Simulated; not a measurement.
**Single-point calculation, with input and output: WSi₂**

The run: single-point calculation of WSi₂ (Fm-3m, 3 atoms in the cell). Method and program: DFT PBE, scalar-relativistic, plane waves, PAW, no spin polarisation.

The structure was made by a generator, so it may or may not be a known phase. Figures and captions count atoms from 1; the log counts them from 0 in places.

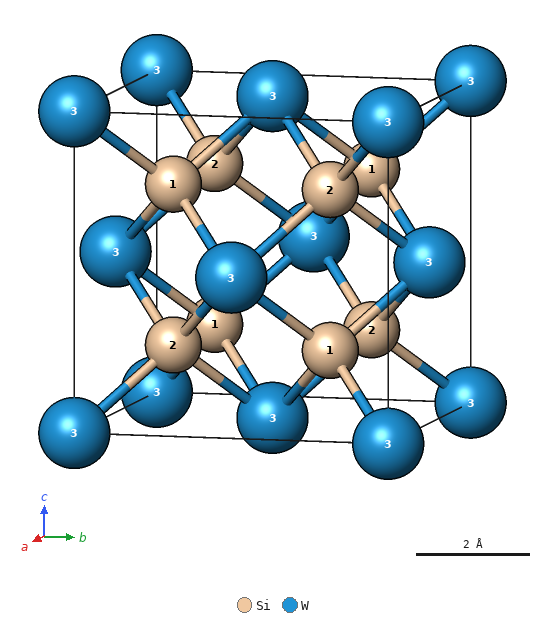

**Figure 1.** The structure (ball-and-stick view of the cell 4 times as large as that of the calculation, set on its symmetry axes, seen slightly off an axis; atoms are numbered from 1 in the order of the input). An atom can appear more than once, as a periodic image. Near neighbours in the periodic cell (some may lie outside the picture): Si has 4 W at 2.49 Å; W has 8 Si at 2.49 Å.

Input:
```yaml
crystal:
  lattice:
    - [0.0, 2.87419808, 2.87419808]
    - [2.87419808, 0.0, 2.87419808]
    - [2.87419808, 2.87419808, 0.0]
  atoms:
    - { symbol: Si, position: [0.25, 0.25, 0.25] }
    - { symbol: Si, position: [0.75, 0.75, 0.75] }
    - { symbol: W, position: [0.0, 0.0, 0.0] }
basis:
  ecutwfc: 420
kpoints:
  mp_grid: { grid: [6, 6, 6] }
hamiltonian:
  xc: pbe
scf:
  occupations: { method: gaussian, width: 0.1 }
  lower_state_search: "off"
output:
  forces: true
  stress: true
  eigenvalues: true
```

Run on 1 thread of INTEL XEON PLATINUM @ 2.10GHz (Emerald Rapids), 24 GiB of memory available, shared host.

Launched with:
```bash
dft run input.yaml --threads 1 --pin off --max-ram 2560MiB --backend cpu --events-out ev --progress --plain --runs-dir out
```

Log:
```
Engine: dft, x86_64-unknown-linux-gnu
Pseudopotentials: kind: paw
Pseudopotential: Si, paw, valence charge 4, recommended cutoff 420 eV (normal), Si.paw
Pseudopotential: W, paw, valence charge 14, recommended cutoff 420 eV (normal), W.paw
Functional definition: PBE
  parameter kappa = 0.804
  parameter beta = 0.06672455060314922
  exchange = pbe_x(kappa = kappa, mu = beta*pi^2/3)
  correlation = pbe_c(beta = beta)
Crystal: 3 atoms, lattice volume = 47.488 Å³
Basis set: ecut = 420 eV, 941 PW (Γ), exchange–correlation on 60×60×60 points (8 copies of the dense FFT grid, shifted against one another)
Bands: 15, of which v1, the nominal top of the filled ones, is band 11 counted from 1 (10 counted from 0)
Symmetry: 48 space group operations
Space group: Fm-3m (ITA 225), of the structure as read, at distance tolerance 3.6e-5 Å
k-points: 16 of 216
Non-local potential: Si, projectors of the file, l = 0: 2, l = 1: 2, l = 2: 2
Non-local potential: W, projectors of the file, l = 0: 3, l = 1: 2, l = 2: 2, l = 3: 1
PAW form: soft (Blöchl's): semilocal exchange-correlation on the pseudo side does not see the compensation charge
PAW one-centre angular grid: Si, 110 points (default); XC on 64 Gauss nodes
PAW one-centre angular grid: W, 590 points (default); XC on 64 Gauss nodes
Initial density: superposition of atomic densities (neutral atoms: chi_scale 0, normalization atom), corrected by the library's trained network
Initial wavefunctions: pseudopotential atomic-orbital guess
Functional: x = pbe(κ = 0.804, μ = 0.2195149727645171), c = pbe(β = 0.06672455060314922)
SCF iter   1: F=—  HF=-11654.734817 eV  |F-HF|=—  |Δ(HF+E_count)|=         —  Δρ=7.86e-3  dr2=5.65e-2  ethr=1.77e-3  ⟨swp⟩=5.5  Hψ=1406  notcnv=0
preconditioner: auto → Kerker (q_TF=auto, 2.400 Å⁻¹)  [metal: Δε(μ)=0.023 eV  Ē_g=7.132 eV  σ=0.100 eV  W_gap=0.13  n_scr=14 (ndim 8)  ℏωp=20.2 eV  f_vac=0.000  D(μ)=2.44/eV (n_scr^D=14)]
SCF iter   2: F=—  HF=-11654.724708 eV  |F-HF|=—  |Δ(HF+E_count)|=   1.01e-2  Δρ=2.06e-3  dr2=1.62e-3  ethr=2.57e-4  ⟨swp⟩=1.2  Hψ=371  notcnv=0
SCF iter   3: F=—  HF=-11654.724749 eV  |F-HF|=—  |Δ(HF+E_count)|=   4.08e-5  Δρ=1.10e-3  dr2=4.35e-4  ethr=7.38e-6  ⟨swp⟩=2.1  Hψ=294  notcnv=0
SCF iter   4: F=—  HF=-11654.724724 eV  |F-HF|=—  |Δ(HF+E_count)|=   2.52e-5  Δρ=1.61e-4  dr2=2.28e-5  ethr=1.98e-6  ⟨swp⟩=2.2  Hψ=420  notcnv=0
SCF iter   5: F=—  HF=-11654.724721 eV  |F-HF|=—  |Δ(HF+E_count)|=   3.19e-6  Δρ=5.64e-5  dr2=2.61e-6  ethr=1.03e-7  ⟨swp⟩=2.5  Hψ=357  notcnv=0
SCF iter   6: F=-11654.724722 eV  HF=-11654.724722 eV  |F-HF|=2.39e-7  |Δ(HF+E_count)|=   1.07e-6  Δρ=1.50e-5  dr2=9.08e-8  ethr=4.55e-10  ⟨swp⟩=4.1  Hψ=1134  notcnv=0
SCF 1 converged in 6 iterations: F = -11654.724722 eV  dr2 = 9.08e-8
  greatest PAW one-centre occupation: 1.000 electrons in one spin orbital (limit 2), on the W atom at site 2 (counted from 0), in its partial waves of l = 0
```

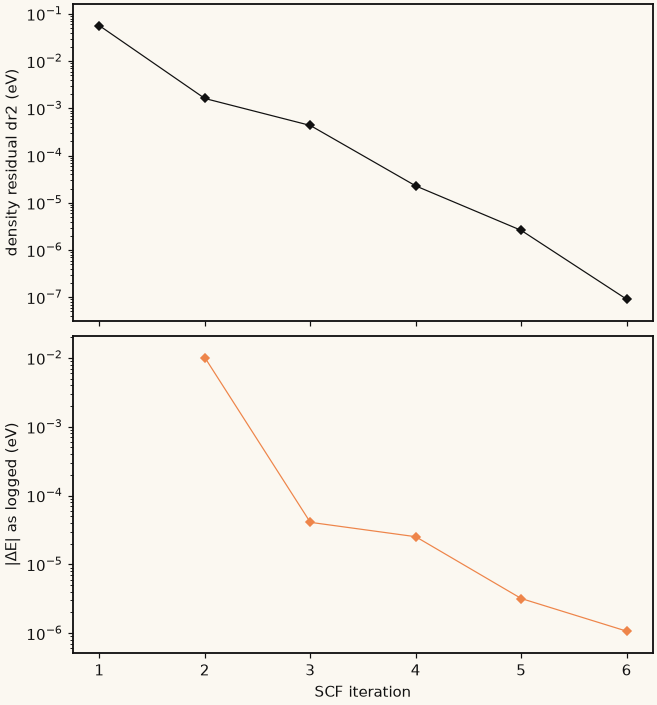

**Figure 2.** Convergence of the self-consistent field: density residual dr2 and size of the energy change against the SCF iteration. The residual falls at every step.

```
SCF converged after 6 iterations
Free energy (F): -11654.724722 eV
Harris-Foulkes:  -11654.724722 eV  (|F-HF|=2.39e-7)
Internal energy: -11654.712338 eV  (E = F + TS)
E sigma→0 (E₀):  -11654.718530 eV
Entropy (-TS):   -0.012383 eV (-4.128 meV/atom)
Fermi energy:    13.446695 eV
--- Per-component energies (eV) ---
  E_band       = -139.517635
  E_kinetic    = 539.860192
  E_local      = -1137.663811  (includes V_loc(G=0)·N_el)
  E_nonlocal   = 54.611216
  E_hartree    = 435.266190
  E_xc         = -380.091455
  E_vxc        = -336.098249  (∫ρ·V_xc dr)
  E_paw        = -9588.737443  (= ΣΔE_a)
  E_vpaw       = -130.757363  (= ΣTr[D̂ρ^β])
  E_aug_tail   = -0.000037  (compensation charges beyond the density's cutoff)
  E_ewald      = -1577.957189
  E_smearing   = -0.012383  (= −TS)
  E_closure    = 0.000000  (closes the sum)
  Σ components = -11654.724722   (vs F -11654.724722, Δ=0.00e0)
--- Forces (eV/Å), atoms counted from 1 ---
  atom   1  Si     0.00000000    -0.00000000     0.00000000
  atom   2  Si     0.00000000    -0.00000000     0.00000000
  atom   3  W     -0.00000000     0.00000000     0.00000000
  max |Σ_I F_I| component: 1.11e-16 eV/Å
--- Stress (GPa, compression-positive) ---
       12.610384       0.000000       0.000000
       -0.000000      12.610384       0.000000
       -0.000000       0.000000      12.610384
  P = ⅓ Tr σ = 12.6104 GPa (126.104 kbar)
--- Band table (eV; the first three rows and the last of 16) ---
  k-point 0: bands = ["-59.7262", "-24.1476", "-24.1476", "-24.1476", "0.9883", "8.6253", "8.6253", "8.6253", "11.4348", "12.3026", "12.3026", "17.3013", "17.3013", "17.3013", "18.0262"]
  k-point 1: bands = ["-59.7260", "-24.1572", "-24.1491", "-24.1491", "1.4012", "7.5294", "8.8412", "8.8412", "11.9973", "11.9973", "12.8990", "15.4713", "16.9282", "16.9926", "16.9926"]
  k-point 2: bands = ["-59.7257", "-24.1765", "-24.1520", "-24.1520", "2.5164", "6.0343", "9.2210", "9.2210", "11.9830", "11.9830", "12.5805", "14.3737", "15.0290", "15.0290", "17.6831"]
  k-point 15: bands = ["-59.7254", "-24.1799", "-24.1679", "-24.1619", "5.1180", "5.4924", "6.9490", "8.5969", "10.9311", "11.9132", "12.2875", "13.2197", "14.5678", "18.9508", "19.1998"]
```

Key numbers:

| quantity | value |
| --- | --- |
| outcome | converged |
| space group (tolerance 0.01 Å) | Fm-3m (225) |
| electrons treated | 22 |
| free energy | −11654.7247 eV |
| Fermi energy | 13.447 eV |
| gap on the k-point mesh | none (metallic) |
| pressure | 12.61 GPa |
| largest force (length of the vector) | under 0.001 eV/Å |
| wall time | 0.77 s |
| peak memory | 0.33 GiB |

Notes:

Spin–orbit coupling is left out, which matters for W. The cell is under a pressure of 12.6 GPa at this level, so it is not at its equilibrium volume.
